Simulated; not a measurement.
## CH$_{4}$BI: molecular dynamics

- system: CH$_{4}$BI
- method: RKS revPBE/def2-SVP

The geometry comes from this level: PBE0-D4/def2-TZVP. Figures and captions count atoms from 1; the log counts them from 0 in places.

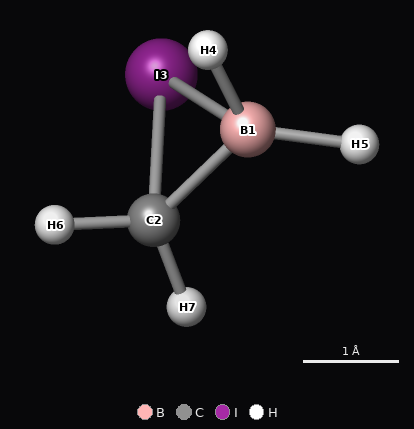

**Figure 1.** The input geometry (ball-and-stick view, seen at a tilt; atoms are numbered from 1 in the order of the input).

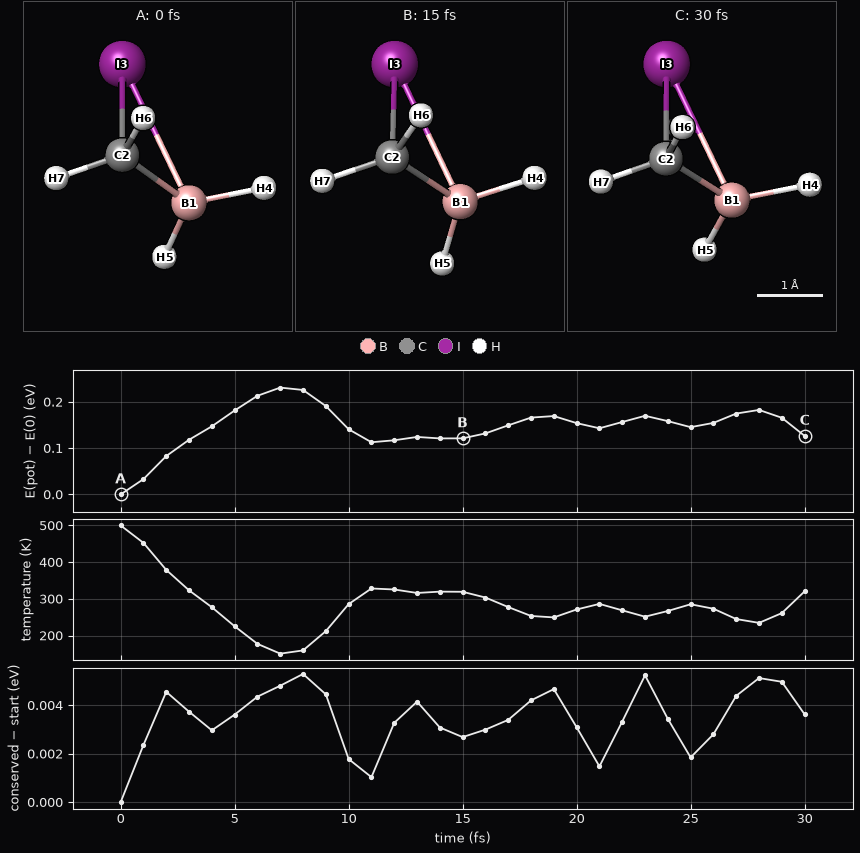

**Figure 2.** Frames of the molecular dynamics (ball-and-stick, seen at a tilt) above the curves, on which the letters mark them. The trajectory kept here has 31 frames over 30 fs. The temperature starts at 500 K, ranges from 151 to 500 K and averages 273 K over the second half. The potential energy ends 0.126 eV above its first value. The conserved quantity stays within 0.0053 eV. After an unweighted best fit of the last frame on the first, the root-mean-square displacement is 0.10 Å, and H6 has moved furthest (0.17 Å).

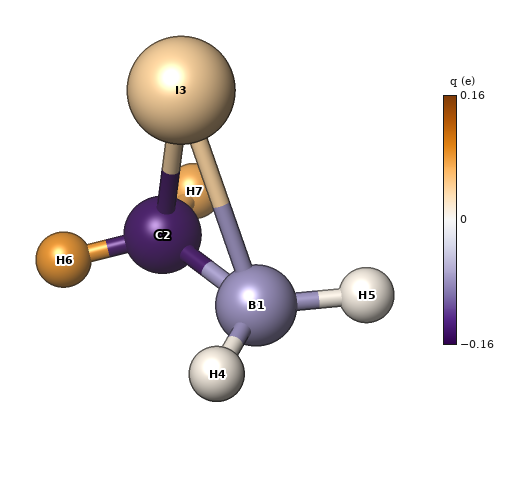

**Figure 3.** Mulliken charges, as the colour of each atom (ball-and-stick view, seen at a tilt; atoms are numbered from 1 in the order of the input). By element: B −0.08, C −0.15, I +0.04 and H +0.01 to +0.09 e.

The input and output of the run follow.

Input file:
```yaml
crystal:
  periodic: [false, false, false]
  atoms:
    - {symbol: B, position_ang: [-0.738665, 0.056238, -0.444450]}
    - {symbol: C, position_ang: [0.542132, 0.360695, 0.371426]}
    - {symbol: I, position_ang: [0.815929, -1.797775, 0.197634]}
    - {symbol: H, position_ang: [-1.760834, -0.165194, 0.132481]}
    - {symbol: H, position_ang: [-0.699250, 0.112034, -1.636942]}
    - {symbol: H, position_ang: [0.489203, 0.562538, 1.437115]}
    - {symbol: H, position_ang: [1.412785, 0.803466, -0.103065]}
basis:
  gaussian: {orbitals: def2-SVP}
hamiltonian: {xc: {name: revPBE}}
md: {timestep: 1 fs, n_steps: 30, ensemble: nvt_nose_hoover, temperature: 500, initial_velocities: maxwell_boltzmann, seed: 439}
```

Command:
```bash
dft run in.yaml --threads 2 --pin off --events-out ev --progress --plain --max-ram 4352MiB
```

The program's output:
```
Functional definition: revPBE
  name "revPBE"
  cite "Zhang & Yang, Phys. Rev. Lett. 80, 890 (1998) doi:10.1103/PhysRevLett.80.890"
  cite "Perdew, Burke & Ernzerhof, Phys. Rev. Lett. 77, 3865 (1996) doi:10.1103/PhysRevLett.77.3865"
  parameter kappa = 1.245
  parameter beta = 0.06672455060314922
  exchange = pbe_x(kappa = kappa, mu = beta*pi^2/3)
  correlation = pbe_c(beta = beta)
860 factors; their error is unknown
mean field evaluation 1: about -9866.7504 eV, gradient 6.1e1 eV
mean field evaluation 2: about -9838.3107 eV, gradient 1.1e2 eV
mean field evaluation 4: about -9877.9943 eV, gradient 4.3e0 eV
mean field evaluation 8: about -9878.0614 eV, gradient 5.6e-2 eV
mean field evaluation 16: about -9878.0423 eV, gradient 4.3e-5 eV
mean field -9878.04234508 eV, -363.0113606040 hartree, gradient 4.3e-5 eV, S^2 0.000000; 0 other end points of the search recorded, 0 dependent functions left out
the calculation of the forces begins
reference -9878.04238303 eV, -363.0113619989 hartree; 20, 20 occupied and 54, 54 virtual orbitals, 860 factors
md step     0: t =     0.00 fs  T =   500.0 K  F+E_penalty+E_count = -9878.04234508 eV  E_kin = 0.323150 eV  conserved = -9877.71919508 eV  (25 SCF iters)
these checks for a lower state are left out or cut short: starts, cluster_reference, orbital_swaps, neighbouring_geometries, increment
860 factors; their error is unknown
mean field -9878.00924615 eV, -363.0101442410 hartree, gradient 5.8e-6 eV, S^2 0.000000; 0 other end points of the search recorded, 0 dependent functions left out
the calculation of the forces begins
reference -9878.00928398 eV, -363.0101456312 hartree; 20, 20 occupied and 54, 54 virtual orbitals, 860 factors
md step     1: t =     1.00 fs  T =   452.4 K  F+E_penalty+E_count = -9878.00924615 eV  E_kin = 0.292413 eV  conserved = -9877.71683352 eV  (28 SCF iters)
[... from here on the SCF iterations and repeated set-up lines of each step are left out, up to the last step ...]
md step     2: t =     2.00 fs  T =   378.8 K  F+E_penalty+E_count = -9877.95944496 eV  E_kin = 0.244810 eV  conserved = -9877.71464122 eV  (28 SCF iters)
md step     3: t =     3.00 fs  T =   323.1 K  F+E_penalty+E_count = -9877.92424915 eV  E_kin = 0.208811 eV  conserved = -9877.71546011 eV  (28 SCF iters)
md step     4: t =     4.00 fs  T =   277.0 K  F+E_penalty+E_count = -9877.89522230 eV  E_kin = 0.179041 eV  conserved = -9877.71623010 eV  (29 SCF iters)
md step     5: t =     5.00 fs  T =   225.1 K  F+E_penalty+E_count = -9877.86099962 eV  E_kin = 0.145505 eV  conserved = -9877.71558052 eV  (28 SCF iters)
md step     6: t =     6.00 fs  T =   177.2 K  F+E_penalty+E_count = -9877.82923896 eV  E_kin = 0.114528 eV  conserved = -9877.71484039 eV  (28 SCF iters)
md step     7: t =     7.00 fs  T =   150.6 K  F+E_penalty+E_count = -9877.81151545 eV  E_kin = 0.097307 eV  conserved = -9877.71438800 eV  (28 SCF iters)
md step     8: t =     8.00 fs  T =   159.4 K  F+E_penalty+E_count = -9877.81666135 eV  E_kin = 0.102999 eV  conserved = -9877.71390263 eV  (28 SCF iters)
md step     9: t =     9.00 fs  T =   212.0 K  F+E_penalty+E_count = -9877.85140804 eV  E_kin = 0.136993 eV  conserved = -9877.71474473 eV  (28 SCF iters)
md step    10: t =    10.00 fs  T =   285.6 K  F+E_penalty+E_count = -9877.90150633 eV  E_kin = 0.184560 eV  conserved = -9877.71741468 eV  (28 SCF iters)
md step    11: t =    11.00 fs  T =   328.2 K  F+E_penalty+E_count = -9877.92960273 eV  E_kin = 0.212095 eV  conserved = -9877.71816301 eV  (28 SCF iters)
md step    12: t =    12.00 fs  T =   325.4 K  F+E_penalty+E_count = -9877.92536126 eV  E_kin = 0.210311 eV  conserved = -9877.71592018 eV  (28 SCF iters)
md step    13: t =    13.00 fs  T =   316.0 K  F+E_penalty+E_count = -9877.91815220 eV  E_kin = 0.204203 eV  conserved = -9877.71504476 eV  (28 SCF iters)
md step    14: t =    14.00 fs  T =   319.6 K  F+E_penalty+E_count = -9877.92131596 eV  E_kin = 0.206538 eV  conserved = -9877.71611259 eV  (29 SCF iters)
md step    15: t =    15.00 fs  T =   319.2 K  F+E_penalty+E_count = -9877.92118659 eV  E_kin = 0.206267 eV  conserved = -9877.71650932 eV  (29 SCF iters)
md step    16: t =    16.00 fs  T =   303.5 K  F+E_penalty+E_count = -9877.91049481 eV  E_kin = 0.196147 eV  conserved = -9877.71620102 eV  (29 SCF iters)
md step    17: t =    17.00 fs  T =   277.5 K  F+E_penalty+E_count = -9877.89303830 eV  E_kin = 0.179355 eV  conserved = -9877.71579761 eV  (27 SCF iters)
md step    18: t =    18.00 fs  T =   253.3 K  F+E_penalty+E_count = -9877.87632555 eV  E_kin = 0.163701 eV  conserved = -9877.71499371 eV  (28 SCF iters)
md step    19: t =    19.00 fs  T =   249.3 K  F+E_penalty+E_count = -9877.87302952 eV  E_kin = 0.161128 eV  conserved = -9877.71452757 eV  (28 SCF iters)
md step    20: t =    20.00 fs  T =   270.9 K  F+E_penalty+E_count = -9877.88827836 eV  E_kin = 0.175086 eV  conserved = -9877.71610215 eV  (28 SCF iters)
md step    21: t =    21.00 fs  T =   286.1 K  F+E_penalty+E_count = -9877.89942247 eV  E_kin = 0.184934 eV  conserved = -9877.71771893 eV  (28 SCF iters)
md step    22: t =    22.00 fs  T =   268.6 K  F+E_penalty+E_count = -9877.88587546 eV  E_kin = 0.173576 eV  conserved = -9877.71586579 eV  (28 SCF iters)
md step    23: t =    23.00 fs  T =   251.2 K  F+E_penalty+E_count = -9877.87244431 eV  E_kin = 0.162381 eV  conserved = -9877.71396037 eV  (28 SCF iters)
md step    24: t =    24.00 fs  T =   266.8 K  F+E_penalty+E_count = -9877.88395954 eV  E_kin = 0.172445 eV  conserved = -9877.71575803 eV  (28 SCF iters)
md step    25: t =    25.00 fs  T =   285.1 K  F+E_penalty+E_count = -9877.89700383 eV  E_kin = 0.184286 eV  conserved = -9877.71734854 eV  (28 SCF iters)
md step    26: t =    26.00 fs  T =   273.0 K  F+E_penalty+E_count = -9877.88779045 eV  E_kin = 0.176437 eV  conserved = -9877.71639210 eV  (28 SCF iters)
md step    27: t =    27.00 fs  T =   244.8 K  F+E_penalty+E_count = -9877.86760409 eV  E_kin = 0.158232 eV  conserved = -9877.71480588 eV  (28 SCF iters)
md step    28: t =    28.00 fs  T =   234.4 K  F+E_penalty+E_count = -9877.85978126 eV  E_kin = 0.151525 eV  conserved = -9877.71407191 eV  (28 SCF iters)
md step    29: t =    29.00 fs  T =   261.1 K  F+E_penalty+E_count = -9877.87671663 eV  E_kin = 0.168719 eV  conserved = -9877.71422600 eV  (28 SCF iters)
these checks for a lower state are left out or cut short: starts, cluster_reference, orbital_swaps, neighbouring_geometries, increment
860 factors; their error is unknown
mean field -9877.91584787 eV, -363.0067119174 hartree, gradient 7.6e-6 eV, S^2 0.000000; 0 other end points of the search recorded, 0 dependent functions left out
the calculation of the forces begins
reference -9877.91588611 eV, -363.0067133227 hartree; 20, 20 occupied and 54, 54 virtual orbitals, 860 factors
860 factors; their error is unknown
mean field evaluation 256: about -9877.9353 eV, gradient 5.7e-2 eV
mean field -9877.91584787 eV, -363.0067119174 hartree, gradient 8.6e-6 eV, S^2 0.000000; 1 other end points of the search recorded, 0 dependent functions left out
the calculation of the forces begins
reference -9877.91588611 eV, -363.0067133227 hartree; 20, 20 occupied and 54, 54 virtual orbitals, 860 factors
md step    30: t =    30.00 fs  T =   320.3 K  F+E_penalty+E_count = -9877.91584787 eV  E_kin = 0.207011 eV  conserved = -9877.71556982 eV  (26 SCF iters)
Total energy: -9877.91588611 eV, -363.0067133227 hartree
Atom 0 at    -0.711777     0.031834    -0.421668 Å, force    -0.743617    -0.485521    -0.257813 eV/Å
Atom 1 at     0.533469     0.451889     0.380124 Å, force    -0.268867     0.428037     1.977087 eV/Å
Atom 2 at     0.813797    -1.805564     0.194445 Å, force     0.228082     0.342978     0.323180 eV/Å
Atom 3 at    -1.780421    -0.276543     0.100415 Å, force     0.246816     0.285145     0.013793 eV/Å
Atom 4 at    -0.611781    -0.000571    -1.622024 Å, force    -0.103430     0.183227    -0.331387 eV/Å
Atom 5 at     0.524492     0.823328     1.464730 Å, force    -0.279293    -0.933244    -0.814180 eV/Å
Atom 6 at     1.392874     0.922270    -0.060042 Å, force     0.920309     0.179378    -0.910680 eV/Å
Dipole moment:     0.281554     0.061810     0.165829 e Å
```

Trajectory as extended XYZ (Å, eV, eV/Å), 14 of the 31 frames kept, from step=0 to step=30:
```
7
Properties=species:S:1:pos:R:3:forces:R:3 step=0 time_fs=0.0 energy=-9878.04234 temperature=500.0
B    -0.7387    0.0562   -0.4445   -0.0331  -0.0072  -0.0213
C     0.5421    0.3607    0.3714   -0.0872   0.2009  -0.0209
I     0.8159   -1.7978    0.1976    0.1222  -0.6318  -0.0254
H    -1.7608   -0.1652    0.1325   -0.4669  -0.0755   0.2292
H    -0.6993    0.1120   -1.6369   -0.0157   0.0422  -0.5239
H     0.4892    0.5625    1.4371   -0.0241   0.1664   0.6221
H     1.4128    0.8035   -0.1031    0.5049   0.3050  -0.2599
7
Properties=species:S:1:pos:R:3:forces:R:3 step=2 time_fs=2.0 energy=-9877.95945 temperature=378.8
B    -0.7276    0.0464   -0.4503   -0.7573   0.0035   0.5182
C     0.5271    0.3671    0.3688    1.9766   0.6723  -1.1917
I     0.8154   -1.7975    0.1978    0.1063  -0.6931  -0.1312
H    -1.7401   -0.1765    0.1829   -0.1405  -0.0473  -0.1224
H    -0.7200    0.1502   -1.6297   -0.0067  -0.0089  -0.7542
H     0.5549    0.5221    1.4174   -0.3739   0.3408   1.6557
H     1.4722    0.8169   -0.0673   -0.8043  -0.2672   0.0256
7
Properties=species:S:1:pos:R:3:forces:R:3 step=5 time_fs=5.0 energy=-9877.86100 temperature=225.1
B    -0.7168    0.0317   -0.4559   -1.4750   0.1336   0.1324
C     0.5172    0.3811    0.3602    3.0001   0.8998   1.4624
I     0.8147   -1.7976    0.1980    0.0972  -0.7284  -0.2805
H    -1.7157   -0.1964    0.2455    0.2026  -0.0064  -0.5791
H    -0.7515    0.2051   -1.6641    0.0252  -0.2036   0.1362
H     0.6228    0.4830    1.4797   -0.8407   0.1613  -0.6092
H     1.5015    0.8179   -0.0146   -1.0094  -0.2563  -0.2622
7
Properties=species:S:1:pos:R:3:forces:R:3 step=7 time_fs=7.0 energy=-9877.81151 temperature=150.6
B    -0.7158    0.0224   -0.4588   -1.2191   0.3761  -0.1690
C     0.5221    0.3940    0.3587    1.7435   0.1803   2.4943
I     0.8143   -1.7979    0.1980    0.1050  -0.6664  -0.3342
H    -1.6917   -0.2102    0.2622    0.0507  -0.0444  -0.5792
H    -0.7714    0.2333   -1.6866    0.0747  -0.3433   0.6514
H     0.6309    0.4660    1.5086   -0.9278   0.2031  -1.3134
H     1.4738    0.8061    0.0097    0.1730   0.2946  -0.7499
7
Properties=species:S:1:pos:R:3:forces:R:3 step=9 time_fs=9.0 energy=-9877.85141 temperature=212.0
B    -0.7190    0.0145   -0.4622   -0.4602   0.6443  -0.1323
C     0.5325    0.4074    0.3649    0.1303  -0.6185   1.8059
I     0.8139   -1.7984    0.1979    0.1226  -0.5493  -0.3438
H    -1.6663   -0.2259    0.2573   -0.3326  -0.1293  -0.3282
H    -0.7886    0.2485   -1.6855    0.1075  -0.3909   0.6473
H     0.6042    0.4569    1.4906   -0.7072   0.3276  -0.6506
H     1.4525    0.8054    0.0058    1.1395   0.7162  -0.9982
7
Properties=species:S:1:pos:R:3:forces:R:3 step=12 time_fs=12.0 energy=-9877.92536 temperature=325.4
B    -0.7259    0.0070   -0.4676    0.5639   0.7515   0.7106
C     0.5495    0.4239    0.3820    0.4375  -0.5217  -1.9259
I     0.8134   -1.7995    0.1975    0.1585  -0.3259  -0.2827
H    -1.6558   -0.2595    0.2302   -0.6660  -0.1832   0.0399
H    -0.8068    0.2446   -1.6455    0.1032  -0.2379  -0.2717
H     0.5184    0.4686    1.4411   -0.1738   0.5217   1.5841
H     1.4846    0.8479   -0.0607   -0.4233  -0.0045   0.1458
7
Properties=species:S:1:pos:R:3:forces:R:3 step=14 time_fs=14.0 energy=-9877.92132 temperature=319.6
B    -0.7286    0.0053   -0.4685    0.6081   0.5777   1.4051
C     0.5622    0.4327    0.3879    0.3133  -0.3638  -1.7003
I     0.8131   -1.8003    0.1972    0.1978  -0.1666  -0.2135
H    -1.6786   -0.2902    0.2118   -0.3558  -0.0490  -0.0300
H    -0.8138    0.2295   -1.6257    0.1010  -0.1088  -0.8426
H     0.4502    0.5000    1.4660    0.2086   0.4846   0.5688
H     1.4983    0.8817   -0.1063   -1.0730  -0.3741   0.8125
7
Properties=species:S:1:pos:R:3:forces:R:3 step=16 time_fs=16.0 energy=-9877.91050 temperature=303.5
B    -0.7292    0.0057   -0.4646    0.3074   0.4182   1.2996
C     0.5756    0.4403    0.3887   -0.9258  -0.4734   0.0052
I     0.8128   -1.8012    0.1968    0.2484  -0.0049  -0.1333
H    -1.7146   -0.3227    0.1920    0.1362   0.1621  -0.1886
H    -0.8169    0.2099   -1.6360    0.1531  -0.1087  -0.5953
H     0.3902    0.5496    1.5113    0.6879   0.2536  -1.1545
H     1.4735    0.9024   -0.1227   -0.6073  -0.2468   0.7669
7
Properties=species:S:1:pos:R:3:forces:R:3 step=18 time_fs=18.0 energy=-9877.87633 temperature=253.3
B    -0.7287    0.0076   -0.4562    0.0550   0.3266   0.4671
C     0.5859    0.4464    0.3894   -2.5652  -0.9353   1.0323
I     0.8127   -1.8021    0.1964    0.2971   0.1589  -0.0408
H    -1.7459   -0.3491    0.1653    0.4567   0.3255  -0.2094
H    -0.8140    0.1860   -1.6678    0.2326  -0.1610   0.1924
H     0.3557    0.6088    1.5160    0.9076  -0.0065  -1.5369
H     1.4275    0.9148   -0.1113    0.6162   0.2918   0.0952
7
Properties=species:S:1:pos:R:3:forces:R:3 step=21 time_fs=21.0 energy=-9877.89942 temperature=286.1
B    -0.7275    0.0125   -0.4414    0.1623   0.2079  -0.6861
C     0.5859    0.4496    0.3955   -2.2659  -0.9642  -0.8704
I     0.8126   -1.8034    0.1957    0.3388   0.3568   0.1214
H    -1.7612   -0.3653    0.1128    0.3246   0.3445   0.1012
H    -0.7926    0.1390   -1.6956    0.2769  -0.1006   0.8416
H     0.3652    0.6966    1.4312    0.4256  -0.0272   0.6993
H     1.4071    0.9558   -0.0922    0.7377   0.1828  -0.2069
7
Properties=species:S:1:pos:R:3:forces:R:3 step=23 time_fs=23.0 energy=-9877.87244 temperature=251.2
B    -0.7261    0.0168   -0.4340    0.4381   0.1331  -0.8690
C     0.5764    0.4478    0.3973   -0.6707  -0.2699  -2.4901
I     0.8127   -1.8041    0.1953    0.3465   0.4205   0.2205
H    -1.7550   -0.3596    0.0807   -0.0604   0.2349   0.3996
H    -0.7652    0.1024   -1.6775    0.2449   0.0157   0.5573
H     0.3956    0.7537    1.3920    0.0597   0.0807   1.9885
H     1.4304    0.9938   -0.0889   -0.3583  -0.6149   0.1933
7
Properties=species:S:1:pos:R:3:forces:R:3 step=25 time_fs=25.0 energy=-9877.89700 temperature=285.1
B    -0.7231    0.0216   -0.4295    0.4900  -0.0012  -0.4539
C     0.5645    0.4452    0.3920   -0.0299   0.8065  -0.8525
I     0.8129   -1.8047    0.1949    0.3428   0.4220   0.2793
H    -1.7507   -0.3448    0.0635   -0.3296   0.1576   0.5583
H    -0.7285    0.0662   -1.6392    0.1860   0.1253  -0.2095
H     0.4296    0.8117    1.4207    0.1170  -0.5548   0.4750
H     1.4419    1.0095   -0.0793   -0.7763  -0.9555   0.2034
7
Properties=species:S:1:pos:R:3:forces:R:3 step=28 time_fs=28.0 energy=-9877.85978 temperature=234.4
B    -0.7160    0.0285   -0.4251   -0.2279  -0.3216   0.2054
C     0.5462    0.4466    0.3810   -0.1708   1.1032   1.9250
I     0.8134   -1.8053    0.1946    0.2948   0.3836   0.3147
H    -1.7655   -0.3104    0.0756   -0.0630   0.2400   0.3142
H    -0.6607    0.0212   -1.6049    0.0640   0.1756  -0.9276
H     0.4876    0.8519    1.4796   -0.0698  -1.2342  -1.3374
H     1.4116    0.9698   -0.0563    0.1727  -0.3466  -0.4942
7
Properties=species:S:1:pos:R:3:forces:R:3 step=30 time_fs=30.0 energy=-9877.91585 temperature=320.3
B    -0.7118    0.0318   -0.4217   -0.7436  -0.4855  -0.2578
C     0.5335    0.4519    0.3801   -0.2689   0.4280   1.9771
I     0.8138   -1.8056    0.1944    0.2281   0.3430   0.3232
H    -1.7804   -0.2765    0.1004    0.2468   0.2851   0.0138
H    -0.6118   -0.0006   -1.6220   -0.1034   0.1832  -0.3314
H     0.5245    0.8233    1.4647   -0.2793  -0.9332  -0.8142
H     1.3929    0.9223   -0.0600    0.9203   0.1794  -0.9107
```

Key numbers:

| quantity | value |
| --- | --- |
| outcome | finished |
| mean temperature over the second half | 273 K |
| trajectory | 30 steps, 30 fs |
| ensemble | nvt_nose_hoover |
| temperature in the input | 500 K |
| time step | 1 fs |
| potential energy (last step) | −9877.9159 eV |
| SCF solution under orbital rotations (last step) | stable |
| largest force (length of the vector) (last step) | 2.041 eV/Å |
| dipole moment (last step) | 1.60 D |
| hardware | 2 threads of Arm Neoverse V2, 23 GiB of memory available, shared host |
| wall time | 26 s (CPU time 49 s) |
| peak memory | 0.11 GiB |

So short a trajectory is not equilibrated. The temperature stays far from the 500 K of the thermostat over the second half: the run isn't equilibrated.
